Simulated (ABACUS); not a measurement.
## Band-structure run, with input and output: Li

System: Li (Im-3m, 1 atom in the cell).
Method: Kohn-Sham DFT of a periodic cell, PBEsol, PseudoDojo NC SR 0.5 PBE stringent, no spin polarisation (ABACUS 3.10.1).

The structure derives from an entry of the Crystallography Open Database. It belongs to a series of runs on one base structure; here: bands on the converged density.

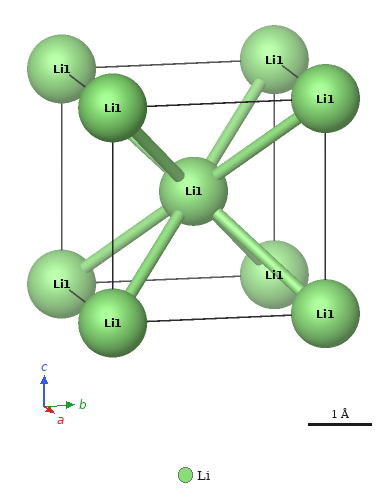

**Figure 1.** The structure (ball-and-stick view of the cell 2 times as large as that of the calculation, set on its symmetry axes, seen slightly off an axis; atoms are numbered from 1 in the order of the input). Near neighbours in the crystal (not all of them lie inside the picture): Li has 8 Li at 3.04 Å.

**Input file**
```
INPUT_PARAMETERS
suffix              Li
calculation         nscf
basis_type          pw
pseudo_dir          ./
symmetry            -1
dft_functional      pbesol
ecutwfc             97.0
pseudo_rcut         10
nspin               1
nbands              12
ks_solver           dav
smearing_method     fd
smearing_sigma      0.00367493
scf_thr             1e-08
scf_nmax            100
mixing_type         broyden
mixing_beta         0.7
init_chg            file
pw_diag_thr         1e-07
out_band            1
kpar                4
```

**File STRU**
```
ATOMIC_SPECIES
Li 6.9400 Li.upf

LATTICE_CONSTANT
1.8897261246

LATTICE_VECTORS
3.0391429500 0.0000000000 0.0000000000
-1.0130476498 2.8653314520 0.0000000000
-1.0130476498 -1.4326657255 2.4814498280

ATOMIC_POSITIONS
Direct

Li
0.0
1
0.0000000000 0.0000000000 0.0000000000 1 1 1
```

**File KPT**
```
K_POINTS
8
Line
0.00000000 0.00000000 0.00000000 10 // G
0.50000000 -0.50000000 0.50000000 10 // H
0.00000000 0.00000000 0.50000000 10 // N
0.00000000 0.00000000 0.00000000 10 // G
0.25000000 0.25000000 0.25000000 10 // P
0.50000000 -0.50000000 0.50000000 1 // H
0.25000000 0.25000000 0.25000000 10 // P
0.00000000 0.00000000 0.50000000 1 // N
```

Hardware: 4 threads of Intel Xeon @ 2.50GHz (Skylake/Cascade Lake), 16 GiB of memory available, shared host.

Launched with:
```bash
OMP_NUM_THREADS=1 mpirun -np 4 abacus > log
```

**Output**
```
ABACUS v3.10.1

               Atomic-orbital Based Ab-initio Computation at UStc

 ------------------------------------------------------------------------------------

 READING GENERAL INFORMATION
                           global_out_dir = OUT.Li/
                           global_in_card = INPUT
                               pseudo_dir = ./
                              orbital_dir =
                                    DSIZE = 4
                                    GSIZE = 1

 READING UNITCELL INFORMATION
                                    ntype = 1
                  lattice constant (Bohr) = 1.88973
              lattice constant (Angstrom) = 1

 READING ATOM TYPE 1
                               atom label = Li
                      L=0, number of zeta = 1
                      L=1, number of zeta = 1
                      L=2, number of zeta = 1
             number of atom for this type = 1

                        TOTAL ATOM NUMBER = 1
DIRECT COORDINATES
    atom                   x                   y                   z     mag                  vx                  vy                  vz
taud_Li1            0.0000000000        0.0000000000        0.0000000000  0.0000        0.0000000000        0.0000000000        0.0000000000

                          Volume (Bohr^3) = 145.824
                             Volume (A^3) = 21.6088

 Lattice vectors: (Cartesian coordinate: in unit of a_0)
             +3.03914                  +0                  +0
             -1.01305            +2.86533                  +0
             -1.01305            -1.43267            +2.48145
 Reciprocal vectors: (Cartesian coordinate: in unit of 2 pi/a_0)
             +0.32904           +0.116333           +0.201495
                   -0              +0.349           +0.201495
                   +0                  -0            +0.40299
 The esolver type has been set to : ksdft_pw

                PAO radial cut off (Bohr) = 10

 Read in pseudopotential file is Li.upf
                     pseudopotential type = NC
          exchange-correlation functional = PBE
                 nonlocal core correction = 0
                        valence electrons = 3
                                     lmax = 1
                           number of zeta = 2
                     number of projectors = 4
                           L of projector = 0
                           L of projector = 0
                           L of projector = 1
                           L of projector = 1
 XC functional updated to : pbesol
          exchange-correlation functional = PBESOL
     initial pseudo atomic orbital number = 2

 SETUP THE ELECTRONS NUMBER
            electron number of element Li = 3
      total electron number of element Li = 3
            AUTOSET number of electrons:  = 3
                           occupied bands = 2
                                   NBANDS = 12
                                   NLOCAL = 9

%%%%%%%%%%%%%%%%%%%%%%%%%%%%%%%%%%%%%%%%%%%%%%%%%%%%%%%%%%%%%%%%%%%%%%%%%%%%%%%%%%%%%%%%%%%%%%%%%%%%%%%%%%
 Warning: the number of valence electrons in pseudopotential > 1 for Li: [He] 2s1
 Pseudopotentials with additional electrons can yield (more) accurate outcomes, but may be less efficient.
 If you're confident that your chosen pseudopotential is appropriate, you can safely ignore this warning.
%%%%%%%%%%%%%%%%%%%%%%%%%%%%%%%%%%%%%%%%%%%%%%%%%%%%%%%%%%%%%%%%%%%%%%%%%%%%%%%%%%%%%%%%%%%%%%%%%%%%%%%%%%

 SETUP THE PLANE WAVE BASIS
 energy cutoff for charge/potential (unit:Ry) = 388
            fft grid for charge/potential = [ 40, 40, 40 ]
                        fft grid division = [ 1, 1, 1 ]
        big fft grid for charge/potential = [ 40, 40, 40 ]
                                     nbxx = 64000
                                     nrxx = 64000

 SETUP PLANE WAVES FOR CHARGE/POTENTIAL
                    number of plane waves = 18781
                         number of sticks = 957

 PARALLEL PW FOR CHARGE/POTENTIAL
     PROC   COLUMNS(POT)             PW
        1            957          18781
 --------------- sum -------------------
        1            957          18781
                            number of |g| = 273
                                  max |g| = 35.0786
                                  min |g| = 0

----------- Double Check Mixing Parameters Begin ------------
mixing_type: broyden
mixing_beta: 0.7
mixing_gg0: 1
mixing_gg0_min: 0.1
mixing_ndim: 8
----------- Double Check Mixing Parameters End ------------

 SETUP K-POINTS
                                    nspin = 1
                                   nkstot = 62
K-POINTS DIRECT COORDINATES
 KPOINTS    DIRECT_X    DIRECT_Y    DIRECT_Z  WEIGHT
       1  0.00000000  0.00000000  0.00000000  1.0000
       2  0.05000000 -0.05000000  0.05000000  1.0000
       3  0.10000000 -0.10000000  0.10000000  1.0000
       4  0.15000000 -0.15000000  0.15000000  1.0000
       5  0.20000000 -0.20000000  0.20000000  1.0000
       6  0.25000000 -0.25000000  0.25000000  1.0000
       7  0.30000000 -0.30000000  0.30000000  1.0000
       8  0.35000000 -0.35000000  0.35000000  1.0000
       9  0.40000000 -0.40000000  0.40000000  1.0000
      10  0.45000000 -0.45000000  0.45000000  1.0000
      11  0.50000000 -0.50000000  0.50000000  1.0000
      12  0.45000000 -0.45000000  0.50000000  1.0000
      13  0.40000000 -0.40000000  0.50000000  1.0000
      14  0.35000000 -0.35000000  0.50000000  1.0000
      15  0.30000000 -0.30000000  0.50000000  1.0000
      16  0.25000000 -0.25000000  0.50000000  1.0000
      17  0.20000000 -0.20000000  0.50000000  1.0000
      18  0.15000000 -0.15000000  0.50000000  1.0000
      19  0.10000000 -0.10000000  0.50000000  1.0000
      20  0.05000000 -0.05000000  0.50000000  1.0000
      21  0.00000000  0.00000000  0.50000000  1.0000
      22  0.00000000  0.00000000  0.45000000  1.0000
      23  0.00000000  0.00000000  0.40000000  1.0000
      24  0.00000000  0.00000000  0.35000000  1.0000
      25  0.00000000  0.00000000  0.30000000  1.0000
      26  0.00000000  0.00000000  0.25000000  1.0000
      27  0.00000000  0.00000000  0.20000000  1.0000
      28  0.00000000  0.00000000  0.15000000  1.0000
      29  0.00000000  0.00000000  0.10000000  1.0000
      30  0.00000000  0.00000000  0.05000000  1.0000
[... 32 further k points ...]

           k-point number in this process = 16
       minimum distributed K point number = 15

[... K-POINTS CARTESIAN COORDINATES: 16 rows ...]

[... K-POINTS DIRECT COORDINATES: 16 rows ...]

 SETUP PLANE WAVES FOR WAVE FUNCTIONS
     energy cutoff for wavefunc (unit:Ry) = 97
              fft grid for wave functions = [ 40, 40, 40 ]
                    number of plane waves = 3055
                         number of sticks = 283

 PARALLEL PW FOR WAVE FUNCTIONS
     PROC   COLUMNS(POT)             PW
        1            283           3055
 --------------- sum -------------------
        1            283           3055

 SETUP NONLOCAL PSEUDOPOTENTIALS IN PLANE WAVE BASIS
 Li non-local projectors:
 projector 1 L=0
 projector 2 L=0
 projector 3 L=1
 projector 4 L=1
      TOTAL NUMBER OF NONLOCAL PROJECTORS = 8

 Init Non-Local PseudoPotential table :
 Init Non-Local-Pseudopotential done.

                                     npwx = 2390

 Make real space PAO into reciprocal space.
       max mesh points in Pseudopotential = 1001
     dq(describe PAO in reciprocal space) = 0.01
                                    max q = 1186

 number of pseudo atomic orbitals for Li is 2
WARNING: norm of atomic wavefunction # 2 of atomic type Li is 0.997717, renormalized

 -------------------------------------------
 NONSELF-CONSISTENT
 -------------------------------------------
                                 init_chg = file
 try to read charge from file
 Read in the charge density: OUT.Li//Li-CHARGE-DENSITY.restart

 PW ALGORITHM --------------- ION=   1  ELEC=   1--------------------------------
 k(1/62) Iter steps (avg)=13 threshold=1e-07
 k(2/62) Iter steps (avg)=14 threshold=1e-07
 k(3/62) Iter steps (avg)=14 threshold=1e-07
 k(4/62) Iter steps (avg)=14 threshold=1e-07
 k(5/62) Iter steps (avg)=15 threshold=1e-07
 k(6/62) Iter steps (avg)=22 threshold=1e-07
 k(7/62) Iter steps (avg)=15 threshold=1e-07
 k(8/62) Iter steps (avg)=17 threshold=1e-07
 k(9/62) Iter steps (avg)=14 threshold=1e-07
 k(10/62) Iter steps (avg)=14 threshold=1e-07
 k(11/62) Iter steps (avg)=14 threshold=1e-07
 k(12/62) Iter steps (avg)=15 threshold=1e-07
 k(13/62) Iter steps (avg)=14 threshold=1e-07
 k(14/62) Iter steps (avg)=14 threshold=1e-07
 k(15/62) Iter steps (avg)=14 threshold=1e-07
 k(16/62) Iter steps (avg)=15 threshold=1e-07
[... levels at 16 k points of this process ...]

 Density error is 0.00000000000
                          Error Threshold = 1.00000000000e-07
----------------------------------------------------------
     Energy           Rydberg                 eV
----------------------------------------------------------
 E_KohnSham     -14.5341747109       -197.7475917952
 E_KS(sigma->0) -14.5341059537       -197.7466563058
 E_Harris       -14.5341747109       -197.7475917952
 E_band         -6.7292828713        -91.5565905040
 E_one_elec     -10.1056044014       -137.4938015926
 E_Hartree      3.8508471517         52.3934633896
 E_xc           -3.3403477791        -45.4477630973
 E_Ewald        -4.9389321677        -67.1976195161
 E_entropy(-TS) -0.0001375144        -0.0018709788
 E_descf        0.0000000000         0.0000000000
 E_exx          0.0000000000         0.0000000000
 E_Fermi        0.1017163379         1.3839217746
----------------------------------------------------------

 charge density convergence is achieved
 final etot is -197.74759180 eV
 EFERMI = 1.3839217746 eV

 STATE ENERGY(eV) AND OCCUPATIONS    NSPIN == 1
 1/16 kpoint (Cartesian) = 0.0000 0.0000 0.0000 (2347 pws)
       1       -45.3571      0.0322581
       2       -2.74499      0.0322581
       3        14.7863        0.00000
       4        14.7863        0.00000
       5        14.7863        0.00000
       6        19.3152        0.00000
       7        19.3152        0.00000
       8        19.3152        0.00000
       9        20.2649        0.00000
      10        20.2649        0.00000
      11        20.5920        0.00000
      12        20.5920        0.00000

 2/16 kpoint (Cartesian) = 0.016452 -0.011633 0.020150 (2339 pws)
       1       -45.3563      0.0322581
       2       -2.65239      0.0322581
       3        14.2809        0.00000
       4        14.2809        0.00000
       5        14.5595        0.00000
       6        18.1051        0.00000
       7        18.7126        0.00000
       8        18.7126        0.00000
       9        19.4371        0.00000
      10        20.7295        0.00000
      11        22.0598        0.00000
      12        22.0598        0.00000

 3/16 kpoint (Cartesian) = 0.032904 -0.023267 0.040299 (2367 pws)
       1       -45.3541      0.0322581
       2       -2.37375      0.0322581
       3        13.0402        0.00000
       4        13.0402        0.00000
       5        14.0620        0.00000
       6        16.0337        0.00000
       7        18.5707        0.00000
       8        18.5707        0.00000
       9        19.8026        0.00000
      10        21.9183        0.00000
      11        24.5209        0.00000
      12        24.5209        0.00000

 4/16 kpoint (Cartesian) = 0.049356 -0.034900 0.060449 (2339 pws)
       1       -45.3508      0.0322581
       2       -1.90658      0.0322581
       3        11.5806        0.00000
       4        11.5806        0.00000
       5        13.5486        0.00000
       6        14.2043        0.00000
       7        18.9671        0.00000
       8        18.9671        0.00000
       9        20.4119        0.00000
      10        23.4719        0.00000
      11        27.0617        0.00000
      12        27.3786        0.00000

 5/16 kpoint (Cartesian) = 0.065808 -0.046533 0.080598 (2342 pws)
       1       -45.3468      0.0322581
       2       -1.24715      0.0322581
       3        10.1829    1.20720e-78
       4        10.1829    1.20720e-78
       5        12.6183        0.00000
       6        13.1387        0.00000
       7        19.7146        0.00000
       8        19.7146        0.00000
       9        21.2647        0.00000
      10        23.7089        0.00000
      11        25.7018        0.00000
      12        30.5317        0.00000

 6/16 kpoint (Cartesian) = 0.082260 -0.058167 0.10075 (2350 pws)
       1       -45.3426      0.0322581
       2      -0.391048      0.0322581
       3        8.94906    6.29040e-68
       4        8.94906    6.29040e-68
       5        11.2761    3.85322e-88
       6        12.8566        0.00000
       7        20.7427        0.00000
       8        20.7427        0.00000
       9        20.8541        0.00000
      10        22.3610        0.00000
      11        27.1563        0.00000
      12        33.8818        0.00000

[... levels at 10 further k points ...]

 --------------------------------------------
 !FINAL_ETOT_IS -197.7475917952203 eV
 --------------------------------------------

 Output bands in file: OUT.Li/BANDS_1.dat
```

**Standard output**
```
ABACUS v3.10.1

               Atomic-orbital Based Ab-initio Computation at UStc

 dft_functional readin is: pbesol
 dft_functional in pseudopot file is: PBE
 Please make sure this is what you need

%%%%%%%%%%%%%%%%%%%%%%%%%%%%%%%%%%%%%%%%%%%%%%%%%%%%%%%%%%%%%%%%%%%%%%%%%%%%%%%%%%%%%%%%%%%%%%%%%%%%%%%%%
 Warning: the number of valence electrons in pseudopotential > 1 for Li: [He] 2s1
 Pseudopotentials with additional electrons can yield (more) accurate outcomes, but may be less efficient.
 If you're confident that your chosen pseudopotential is appropriate, you can safely ignore this warning.
%%%%%%%%%%%%%%%%%%%%%%%%%%%%%%%%%%%%%%%%%%%%%%%%%%%%%%%%%%%%%%%%%%%%%%%%%%%%%%%%%%%%%%%%%%%%%%%%%%%%%%%%%

 UNIFORM GRID DIM        : 40 * 40 * 40
 UNIFORM GRID DIM(BIG)   : 40 * 40 * 40
 ---------------------------------------------------------
 ---------------------------------------------------------
 SPIN    KPOINTS         PROCESSORS  THREADS
 1       62              4           4
 ---------------------------------------------------------
 Use plane wave basis
 ---------------------------------------------------------
 ELEMENT NATOM       XC
 Li      1
 ---------------------------------------------------------
 Initial plane wave basis and FFT box
 ---------------------------------------------------------
 -------------------------------------------
 NONSELF-CONSISTENT :
 -------------------------------------------
 START CHARGE      : file
 ITER       ETOT/eV          EDIFF/eV         DRHO     TIME/s
 DA1     -1.97747592e+02   0.00000000e+00   0.0000e+00   4.70
```

**Key numbers**

- outcome: converged
- space group (tolerance 0.01 Å): Im-3m (229)
- electrons treated: 3
- Fermi energy of the self-consistent step: 0.719 eV
- wall time: 5.4 s (CPU time 20 s)
- peak memory: 0.36 GiB
